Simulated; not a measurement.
# MgI2 (P-3m1): V_I, q = 0, part 2 of 2

Wanted: the geometry of V_I at charge 0 in MgI2 (P-3m1), and the states that it brings. We take a cell of 54 host atoms with 1 I taken out.

Plane-wave PAW DFT, PBEsol and PBEsol with spin-orbit coupling; relaxation and single points of a defect supercell.

So far: The structure; Relaxation, PBEsol.

## Step 3: Single point

Level of this step: plane-wave PAW DFT, PBEsol; single point of a supercell; PAW set soft_1.

This run also reports how far each state near the gap is spread, and the spin density at the nuclei.

File q0_M1.semi/input.yaml:

```yaml
crystal:
  checkpoint: "../q0_M1.relax.run"
  host: checkpoint
basis:
  ecutwfc: 420
  xc_grid: 2
hamiltonian:
  xc: pbesol
  pseudopotentials: { kind: paw, paw: { folder: soft_1 }, xc_functional: pbe }
kpoints:
  mp_grid: { grid: [1, 1, 1], shift: [0.25, 0.25, 0.25] }
magnetization:
  spin_polarized: true
  initial_magnetization: 1
  spin_locking: { lock_magnetization: hard }
scf:
  occupations: { method: fixed }
  max_iter: 100
output:
  forces: true
  charged_corrections:
    epsilon: [4.46, 4.46, 3.81]
    static_epsilon: [8.67, 8.67, 4.48]
    defect_position: [0.555556, 0.444444, 0.381227]
  eigenvalues: true
  eigenstates: { localisation: true }
  populations: true
  efg: {}
  write_density: true
  write_potential: true
  volumetric_format: npy
checkpoint:
  read: "../q0_M1.relax.run"
  write: "../q0_M1.semi.run"
  compress: false
  write_wavefunctions: false
  write_every: 100000
```

Started as:

```sh
$ dft run input.yaml --threads 5 --pin off --max-ram 65945MiB --backend cuda --events-out ev --progress --plain --runs-dir out
```

Numbers of over 12 decimals in the logs are rounded to 6 here.

Log:

```text
[...]
crystal.checkpoint: the structure is that of <dir>, a `relax` run, at its step 4: its result, under pbesol at a charge of 0 e; 53 atoms read, 0 with a starting moment; crystal.structure_sha256 for this input is
I: output.efg is read without spin–orbit coupling, which moves field gradients at and beside such atoms by some per cent and up to a factor of two; PAW files take it under magnetization.noncollinear and magnetization.spin_orbit
[...]
GPU FFT provider: cuFFT
GPU libraries: cuBLAS 13.8.2, cuFFT 12.4.0, cuSOLVER 12.3.4
Crystal: 53 atoms, lattice volume = 1867.872 Å³
Basis set: ecut = 420 eV, 36557 PW (Γ), exchange–correlation on 180×180×192 points (8 copies of the dense FFT grid, shifted against one another)
Bands: 466, of which v1, the nominal top of the filled ones, is band 388 counted from 1 (387 counted from 0)
Symmetry: 1 space group operations
[...]
k-points: 1
[...]
Stability of the state it starts from, as read at its close in the collinear treatment: not read negative (Ritz values of 1 − χ₀K, real part plus size of imaginary part, from 1.1 to 1.4, by its mixing steps under no symmetry); [...]
Starting moments: Σ|m| = 1 μB on 53 of 53 sites; this step starts from the density that it was given
[...]
GPU buffer pool allocated for 777600 grid points (all kernels)
[...]
SCF iter   1: F=—  HF=-294605.653202 eV  |F-HF|=—  |Δ(HF+E_count)|=         —  Δρ=3.34e-7 (↑3.34e-7 ↓3.28e-7)  dr2=2.33e-8  dr2_m=3.58e-11  M=1.000 μB ∫|m|=1.042 μB  β_m=0.30  ethr=9.47e-12  ⟨swp⟩=4.0  Hψ=2306  notcnv=0
[...]
SCF iter   2: F=-294605.653202 eV  HF=-294605.653202 eV  |F-HF|=6.11e-9  |Δ(HF+E_count)|=   2.97e-9  Δρ=2.50e-7 (↑2.50e-7 ↓2.43e-7)  dr2=1.16e-8  dr2_m=2.30e-11  M=1.000 μB ∫|m|=1.042 μB  ethr=3.00e-12  ⟨swp⟩=9.5  Hψ=4504  notcnv=0
SCF 1 converged in 2 iterations: F = -294605.653202 eV  dr2 = 1.16e-8
[...]
SCF converged after 2 iterations
[...]
Magnetization: 1.0000 μB (388.0000 up, 387.0000 down)
Absolute magnetization: 1.0352 μB (∫|ρ↑−ρ↓|, with the PAW one-centre terms)
[...]
Per-site moments (μB) at R_I (Å): [(0.000162403, 1.199226), (0.0001271, 1.199623), (0.010740, 1.199126), [... 50 left out ...]
Free energy (F): -294605.653202 eV
[...]
Internal energy: -294605.653202 eV  (E = F + TS)
E sigma→0 (E₀):  -294605.653202 eV
Fermi energy:    6.778234 (↑ 6.778234, ↓ 4.312696) eV
[...]
--- Forces (eV/Å), atoms counted from 1 ---
  atom   1  Mg    -0.00503185    -0.00189079    -0.00436705
  atom   2  I     -0.00016873     0.00390042    -0.00293037
  atom   3  I      0.00112154     0.00134422    -0.00219572
  [... 5 atoms left out ...]
  atom   9  I      0.00027270    -0.00382473     0.00272350
  [... 11 atoms left out ...]
  atom  21  I      0.00137487     0.00333637     0.00196666
  [... 5 atoms left out ...]
  atom  27  Mg    -0.00387406     0.00319649    -0.00433309
  atom  28  I      0.00031142    -0.00100221     0.00632954
  [... 3 atoms left out ...]
  atom  32  I     -0.00088224    -0.00176963    -0.00032278
  [... 11 atoms left out ...]
  atom  44  I     -0.00437785     0.00272930    -0.00130468
  atom  45  Mg     0.00281555    -0.00610846     0.00155863
  [... 4 atoms left out ...]
  atom  50  I      0.00203850    -0.00322460    -0.00098363
  atom  51  Mg    -0.00319538    -0.00349191     0.00212621
  [... 2 atoms left out ...]
  max |Σ_I F_I| component: 3.33e-5 eV/Å
--- PAW observables at the nuclei: V_zz in 10²¹ V/m², potentials from the cell's mean, atoms counted from 1 ---
  [... 4 lines on atoms farther from the defect left out ...]
  atom   3  I  V_zz =    -5.372609   η = 0.9854   by run symmetry: allowed
            electrostatic potential = -8886.672487 V   contact ρ = 1713247.316742 e/Å³   contact ρ_s (e/Å³): all electrons +0.111550, valence +0.110772
  [... 10 lines on atoms farther from the defect left out ...]
  atom   9  I  V_zz =    -7.649203   η = 0.7366   by run symmetry: allowed
[...]
atom  21  I  V_zz =    -7.739151   η = 0.7903   by run symmetry: allowed
[...]
atom  27  Mg V_zz =    +0.663498   η = 0.0439   by run symmetry: allowed
[...]
atom  28  I  V_zz =    -4.972768   η = 0.2469   by run symmetry: allowed
[...]
atom  32  I  V_zz =    -7.659970   η = 0.7575   by run symmetry: allowed
[...]
atom  44  I  V_zz =    -7.541418   η = 0.8107   by run symmetry: allowed
[...]
atom  45  Mg V_zz =    +0.590985   η = 0.2710   by run symmetry: allowed
[...]
atom  50  I  V_zz =    +5.467951   η = 0.9582   by run symmetry: allowed
[...]
atom  51  Mg V_zz =    +0.634442   η = 0.0458   by run symmetry: allowed
[...]
--- Band table (eV) ---
[...]
--- Löwdin populations: 53 sites ---
  site symbol       q [e]    m [muB]
     0     Mg      8.6546     0.0000
     1      I     17.5568     0.0001
     2      I     17.5605     0.0124
  [... 5 atoms left out ...]
     8      I     17.5546     0.0071
  [... 11 atoms left out ...]
    20      I     17.5574     0.0111
  [... 5 atoms left out ...]
    26     Mg      8.7435     0.1294
    27      I     17.5455     0.0361
  [... 3 atoms left out ...]
    31      I     17.5547     0.0077
  [... 11 atoms left out ...]
    43      I     17.5571     0.0113
    44     Mg      8.7817     0.1733
  [... 4 atoms left out ...]
    49      I     17.5606     0.0131
    50     Mg      8.7505     0.1384
  [... 2 atoms left out ...]
  spilling = 0.005678 (of n_electrons = 775.000000)
```

It took 12 s on 1 × NVIDIA H100 80GB HBM3 with 5 threads of AMD EPYC 7R13 (Zen 3), shared host; peak memory 2.3 GiB; 45 s of CPU time.

From eigenstates.tsv, first k-point; energies on the run's zero. The participation number counts the atoms that a state is spread over, of 53; bands count from 0.

```csv
spin,band,energy (eV),occupation,participation,largest share on,share
down,381,4.146,1.00,33.8,I37,0.04
down,382,4.199,1.00,35.7,I29,0.05
down,383,4.222,1.00,34.0,I40,0.06
down,384,4.243,1.00,34.7,I31,0.05
down,385,4.272,1.00,30.3,I40,0.07
down,386,4.313,1.00,36.8,I37,0.04
down,387,7.641,0.00,8.8,Mg45,0.21
down,388,8.206,0.00,36.4,Mg27,0.08
down,389,8.258,0.00,28.5,Mg30,0.07
down,390,8.283,0.00,37.0,Mg51,0.07
down,391,8.370,0.00,25.0,Mg10,0.10
up,382,4.195,1.00,35.6,I29,0.05
up,383,4.218,1.00,33.7,I40,0.06
up,384,4.240,1.00,34.5,I31,0.05
up,385,4.269,1.00,30.2,I40,0.07
up,386,4.311,1.00,35.8,I37,0.04
up,387,6.778,1.00,6.9,Mg45,0.23
up,388,8.041,0.00,11.4,Mg27,0.19
up,389,8.235,0.00,34.9,Mg36,0.06
up,390,8.254,0.00,29.0,Mg1,0.07
up,391,8.321,0.00,30.6,Mg45,0.08
up,392,8.343,0.00,29.4,Mg10,0.07
```

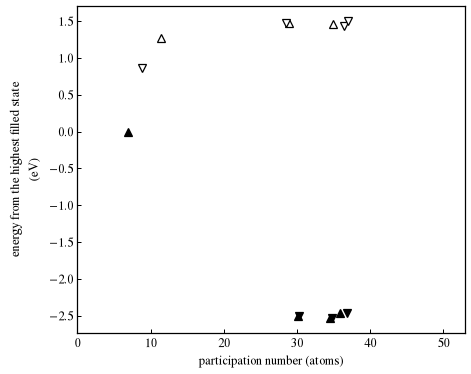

States next to the filling edge at the first k-point: energy against spread. Filled marks are occupied, open marks empty; triangles up and down are the spins.

Under PBEsol at one point at (¼, ¼, ¼), the highest filled state is spin up, spread over 7 of 53 atoms, and the lowest empty one, 0.86 eV above it, is spin down, spread over 9 of 53 atoms.

Löwdin populations of the atoms near the centre, and their excess over far atoms of the same element, which can also hold differences between inequivalent host sites (the log counts sites from 0):

| atom | distance from the centre (Å) | electrons | excess |
| --- | --- | --- | --- |
| Mg45 | 2.81 | 8.782 | 0.127 |
| Mg51 | 2.86 | 8.751 | 0.096 |
| Mg27 | 2.88 | 8.743 | 0.089 |
| I32 | 4.05 | 17.555 | -0.001 |
| I9 | 4.06 | 17.555 | -0.001 |
| I21 | 4.07 | 17.557 | 0.001 |
| I44 | 4.07 | 17.557 | 0.001 |
| I50 | 4.08 | 17.561 | 0.005 |

The largest moments in the atoms' spheres: Mg45 0.07, Mg51 0.06, Mg27 0.05, I46 0.03, I23 0.03, I28 0.03 μB.

Isotropic hyperfine couplings from the contact spin densities (Fermi contact term with core polarisation, no dipolar part), the largest:

| atom | isotope | distance from the centre (Å) | contact spin density (e/Å³) | A (MHz) |
| --- | --- | --- | --- | --- |
| I46 | 127I | 4.18 | 0.829 | 110.6 |
| I28 | 127I | 4.15 | 0.808 | 107.9 |
| I23 | 127I | 4.17 | 0.807 | 107.7 |
| Mg45 | 25Mg | 2.81 | 1.36 | -55.1 |
| I21 | 127I | 4.07 | 0.346 | 46.2 |
| I44 | 127I | 4.07 | 0.342 | 45.6 |
| I32 | 127I | 4.05 | 0.308 | 41.2 |
| Mg51 | 25Mg | 2.86 | 0.988 | -40.1 |
| I9 | 127I | 4.06 | 0.297 | 39.7 |
| Mg27 | 25Mg | 2.88 | 0.896 | -36.4 |

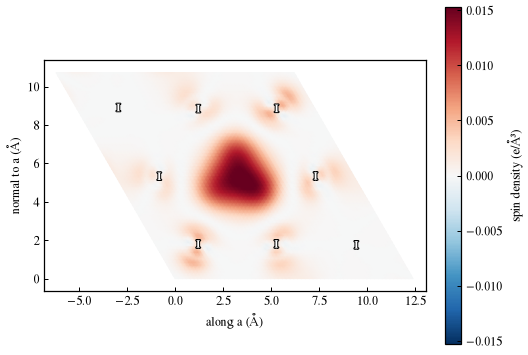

Spin density in the ab plane at fractional z = 0.381, through the centre, with atoms of I within 0.45 Å of it.

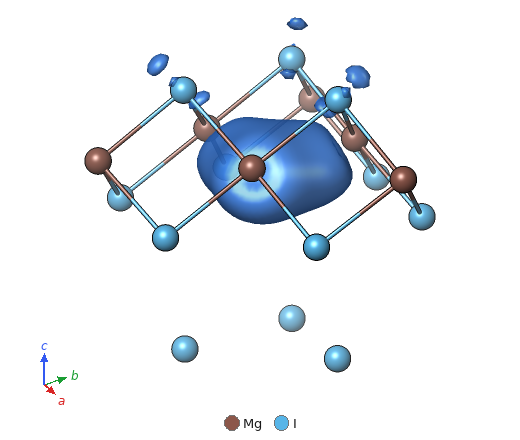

Surface of spin density = 0.012 e/Å³, which holds about 50 % of the integral of its size. Atoms within 5.5 Å of the centre are drawn. Bonds to atoms that aren't drawn are left out.

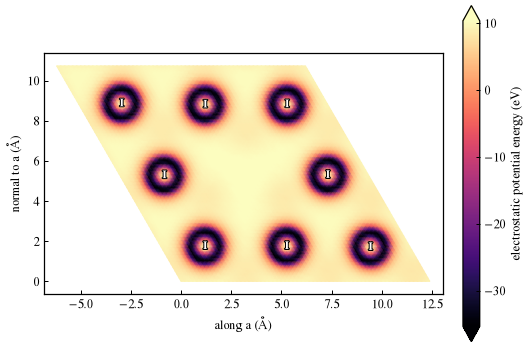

Electrostatic potential energy in the ab plane at fractional z = 0.381, through the centre, with atoms of I within 0.45 Å of it. With pseudopotentials it is smooth inside the atoms' cores, unlike the true potential.

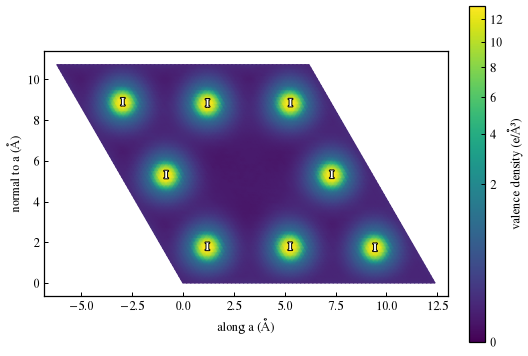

Valence density in the ab plane at fractional z = 0.381, through the centre, with atoms of I within 0.45 Å of it. It is the smooth field of the valence electrons, not physical close to the nuclei. The colour scale is stretched toward low values.

## Step 4: Levels and charges at this geometry, PBEsol with spin-orbit coupling

Spin–orbit coupling can split band edges and defect states; the structure is kept. This run also reports how far each state near the gap is spread.

File q0_M1.soc/input.yaml:

```yaml
crystal:
  lattice:
    - [12.38936046, 9.0e-08, 0.0]
    - [-6.19468031, 10.72950085, 0.0]
    - [0.0, 0.0, 14.05137391]
  atoms:
    - { symbol: Mg, position: [0.000623, 0.00039, 0.000312] }
    - { symbol: I, position: [0.11201, 0.222166, 0.119297] }
    - { symbol: I, position: [0.226617, 0.115042, 0.381267], spin: 0.033, spin_axis: [0, 0, 1] }
    - { symbol: Mg, position: [-9.6e-05, -0.000323, 0.498434] }
    - { symbol: I, position: [0.11114, 0.221388, 0.617398] }
    - { symbol: I, position: [0.22243, 0.111469, 0.881481] }
    - { symbol: Mg, position: [0.000583, 0.333476, 0.000512] }
    - { symbol: I, position: [0.111845, 0.555566, 0.119063] }
    - { symbol: I, position: [0.227418, 0.443804, 0.381936], spin: 0.016, spin_axis: [0, 0, 1] }
    - { symbol: Mg, position: [-0.001276, 0.332262, 0.498649] }
    - { symbol: I, position: [0.111386, 0.554075, 0.617738] }
    - { symbol: I, position: [0.222341, 0.444807, 0.88118] }
    - { symbol: Mg, position: [0.000337, 0.666886, -0.00012] }
    - { symbol: I, position: [0.111798, 0.888754, 0.119073] }
    - { symbol: I, position: [0.222341, 0.777113, 0.380655] }
    - { symbol: Mg, position: [4.7e-05, 0.666097, 0.499858] }
    - { symbol: I, position: [0.111631, 0.888624, 0.617505] }
    - { symbol: I, position: [0.222445, 0.778235, 0.881052] }
    - { symbol: Mg, position: [0.333829, 0.000134, 0.000451] }
    - { symbol: I, position: [0.445221, 0.222428, 0.119104] }
    - { symbol: I, position: [0.554989, 0.115305, 0.38074], spin: 0.023, spin_axis: [0, 0, 1] }
    - { symbol: Mg, position: [0.33391, -0.000321, 0.499087] }
    - { symbol: I, position: [0.442939, 0.21903, 0.623017], spin: 0.092, spin_axis: [0, 0, 1] }
    - { symbol: I, position: [0.5556, 0.11145, 0.881253] }
    - { symbol: Mg, position: [0.333984, 0.33361, 0.000103] }
    - { symbol: I, position: [0.445366, 0.555447, 0.118827] }
    - { symbol: Mg, position: [0.340646, 0.335796, 0.50376], spin: 0.155, spin_axis: [0, 0, 1] }
    - { symbol: I, position: [0.444335, 0.555263, 0.623054], spin: 0.086, spin_axis: [0, 0, 1] }
    - { symbol: I, position: [0.555746, 0.444829, 0.881093] }
    - { symbol: Mg, position: [0.333473, 0.666828, -2.5e-05] }
    - { symbol: I, position: [0.445308, 0.888687, 0.118989] }
    - { symbol: I, position: [0.555476, 0.771671, 0.381543], spin: 0.017, spin_axis: [0, 0, 1] }
    - { symbol: Mg, position: [0.333742, 0.665548, 0.500071] }
    - { symbol: I, position: [0.445571, 0.888309, 0.617371] }
    - { symbol: I, position: [0.555741, 0.778174, 0.88106] }
    - { symbol: Mg, position: [0.667317, 0.000234, -0.000117] }
    - { symbol: I, position: [0.778429, 0.222002, 0.119179] }
    - { symbol: I, position: [0.888899, 0.110729, 0.378915] }
    - { symbol: Mg, position: [0.666937, -0.000281, 0.497985] }
    - { symbol: I, position: [0.776728, 0.222449, 0.615931] }
    - { symbol: I, position: [0.889146, 0.111572, 0.881301] }
    - { symbol: Mg, position: [0.667382, 0.333509, 0.000277] }
    - { symbol: I, position: [0.778347, 0.555527, 0.118942] }
    - { symbol: I, position: [0.884689, 0.444925, 0.380995], spin: 0.023, spin_axis: [0, 0, 1] }
    - { symbol: Mg, position: [0.66076, 0.339525, 0.500662], spin: 0.214, spin_axis: [0, 0, 1] }
    - { symbol: I, position: [0.78094, 0.556712, 0.623531], spin: 0.095, spin_axis: [0, 0, 1] }
    - { symbol: I, position: [0.889204, 0.444724, 0.881307] }
    - { symbol: Mg, position: [0.667264, 0.667072, -0.000206] }
    - { symbol: I, position: [0.778471, 0.888721, 0.118932] }
    - { symbol: I, position: [0.884949, 0.773096, 0.381219], spin: 0.034, spin_axis: [0, 0, 1] }
    - { symbol: Mg, position: [0.663562, 0.65785, 0.502989], spin: 0.168, spin_axis: [0, 0, 1] }
    - { symbol: I, position: [0.777718, 0.887848, 0.616895] }
    - { symbol: I, position: [0.889241, 0.778492, 0.881101] }
  host:
    repeats: [3, 3, 2]
    atoms:
      - { symbol: Mg, position: [0.0, 0.0, 0.0] }
      - { symbol: I, position: [0.333333, 0.666667, 0.237548] }
      - { symbol: I, position: [0.666667, 0.333333, 0.762452] }
basis:
  ecutwfc: 420
  xc_grid: 2
hamiltonian:
  xc: pbesol
  pseudopotentials: { kind: paw_fr, paw: { folder: soft_1 }, xc_functional: pbe }
kpoints:
  mp_grid: { grid: [1, 1, 1], shift: [0.25, 0.25, 0.25] }
magnetization:
  noncollinear: true
  spin_orbit: true
scf:
  occupations: { method: fixed }
  max_iter: 100
output:
  forces: true
  charged_corrections:
    epsilon: [4.46, 4.46, 3.81]
    static_epsilon: [8.67, 8.67, 4.48]
    defect_position: [0.555556, 0.444444, 0.381227]
  eigenvalues: true
  eigenstates: { localisation: true }
  populations: true
  write_density: true
  write_potential: true
  volumetric_format: npy
checkpoint:
  write: "../q0_M1.soc.run"
  compress: false
  write_wavefunctions: false
  write_every: 100000
```

Log:

```text
[...]
the 1×1×1 k-point mesh is summed at [0.25, 0.25, 0.25], [0.75, 0.75, 0.75]: the typed shift and that of its reverses -k, which spinors need beside moments or a U
[...]
GPU FFT provider: cuFFT
GPU libraries: cuBLAS 13.8.2, cuFFT 12.4.0, cuSOLVER 12.3.4
Crystal: 53 atoms, lattice volume = 1867.872 Å³
Basis set: ecut = 420 eV, 36557 PW (Γ), exchange–correlation on 180×180×192 points (8 copies of the dense FFT grid, shifted against one another)
Bands: 930, of which v1, the nominal top of the filled ones, is band 775 counted from 1 (774 counted from 0)
Symmetry: 1 space group operations
[...]
k-points: 2
Projection manifold: j_resolved (fully-relativistic pseudo-atomic orbitals)
[...]
Starting moments: Σ|m| = 0.956 μB on 12 of 53 sites
[...]
GPU buffer pool allocated for 777600 grid points (all kernels)
[...]
[... 3 atoms left out ...]
  atom  32  I     -0.00044363    -0.00171225    -0.01061314
  [... 11 atoms left out ...]
  atom  44  I     -0.00451643     0.00213504    -0.01168849
  atom  45  Mg    -0.00615266    -0.00090224    -0.00492110
  [... 4 atoms left out ...]
  atom  50  I      0.00191163    -0.00318106    -0.01209498
  atom  51  Mg    -0.00328964    -0.01349338    -0.00407271
  [... 2 atoms left out ...]
  max |Σ_I F_I| component: 2.27e-5 eV/Å
--- Band table (eV) ---
[...]
--- Löwdin populations: 53 sites ---
  site symbol       q [e]
     0     Mg      8.6576
     1      I     17.5546
     2      I     17.5580
  [... 5 atoms left out ...]
     8      I     17.5522
  [... 11 atoms left out ...]
    20      I     17.5550
  [... 5 atoms left out ...]
    26     Mg      8.7465
    27      I     17.5432
  [... 3 atoms left out ...]
    31      I     17.5523
  [... 11 atoms left out ...]
    43      I     17.5547
    44     Mg      8.7848
  [... 4 atoms left out ...]
    49      I     17.5581
    50     Mg      8.7536
  [... 2 atoms left out ...]
  spilling = 0.005709 (of n_electrons = 775.000000)
[key lines of the parts left out:]
SCF converged after 13 iterations
Magnetization: |M| = 0.9947 μB,  M = (-0.1270, +0.0955, +0.9819) μB
Free energy (F): -294710.209455 eV
Fermi energy:    6.800889 eV
```

Elapsed: 34 s, on 1 × NVIDIA H100 80GB HBM3 with 5 threads; peak memory 11 GiB; 1.9 min of CPU time.

Under PBEsol with spin-orbit coupling at one point at (¼, ¼, ¼) the largest force component on this structure is 0.02 eV/Å.

Under PBEsol with spin-orbit coupling at one point at (¼, ¼, ¼), the highest filled state is spread over 7 of 53 atoms, and the lowest empty one, 0.84 eV above it, is spread over 9 of 53 atoms.

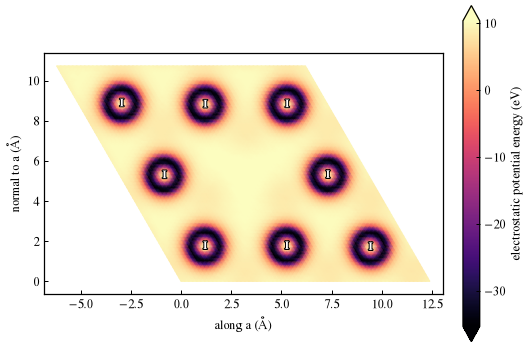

Electrostatic potential energy in the ab plane at fractional z = 0.381, through the centre, with atoms of I within 0.45 Å of it. With pseudopotentials it is smooth inside the atoms' cores, unlike the true potential.

## Step 5: Outcome

```yaml
charge: 0
energy_gained_in_the_first_finished_relaxation_of_this_state_as_set_up: 0.27 eV, from the randomly displaced start
largest_displacement_from_the_ideal_sites_pbesol: 0.13 Å
atoms_nearest_to_the_centre_pbesol: Mg 2.81, Mg 2.86, Mg 2.88, I 4.05, I 4.06, I 4.07, I 4.07, I 4.08, I 4.08 Å
highest_filled_state_at_the_first_k_point_pbesol_one_point_at: spin up, spread over 7 of 53 atoms
lowest_empty_state_at_the_first_k_point_pbesol_one_point_at: 0.86 eV above it, spin down, spread over 9 of 53 atoms
largest_moment_in_an_atom_s_sphere_pbesol_one_point_at: 0.07 μB on Mg45, 2.8 Å from the centre
largest_contact_hyperfine_coupling_pbesol_one_point_at: 111 MHz (127I, I46)
highest_filled_state_at_the_first_k_point_pbesol_with_spin_orbit_coupling_one_point_at: spread over 7 of 53 atoms
lowest_empty_state_at_the_first_k_point_pbesol_with_spin_orbit_coupling_one_point_at: 0.84 eV above it, spread over 9 of 53 atoms
```

What this shows: At charge 0 the cell relaxes by 0.27 eV from its start (a figure that depends in part on that start) in its first finished relaxation; after the last one (PBEsol) atoms stand up to 0.13 Å from the ideal sites; at the first k-point (PBEsol, one point at (¼, ¼, ¼)) the highest filled state is spread over 7 of 53 atoms and the lowest empty one lies 0.86 eV above it. place-levels (PBEsol with spin-orbit coupling) holds charge 0 at 1 μB, and puts (+1/0) at 2.33 eV (no change of the lowest state) and (0/−1) at 2.27 eV (no change of the lowest state) above the valence top, with a gap of 3.17 eV. The energy fell by 0.274 eV from the randomly displaced start; against the sites as typed, Mg45 ends farthest off, by 0.13 Å, once the mean shift is taken out. Keep in mind (PBEsol results): one k-point off the zone centre stands for the whole zone; PBEsol makes the gap too small and tends to spread out bound carriers; spin–orbit coupling, which can matter with heavy atoms, is left out.

[Logs are printed without paths, hosts, clocks, repeated set-up lines and the standing remarks that a program may print on its own settings, such as how far it seeks lower states.]

[Hosts, paths, dates, database ids (printed as entryN), source tags and the programs' standing remarks are cut or masked in the printed files.]

[A defect's name tells the site on which it was built; relaxed atoms can leave that site.]

[For some hosts the program warned that the k-mesh of the response run may be too coarse for force constants and the static dielectric constant; such warnings are not shown here.]
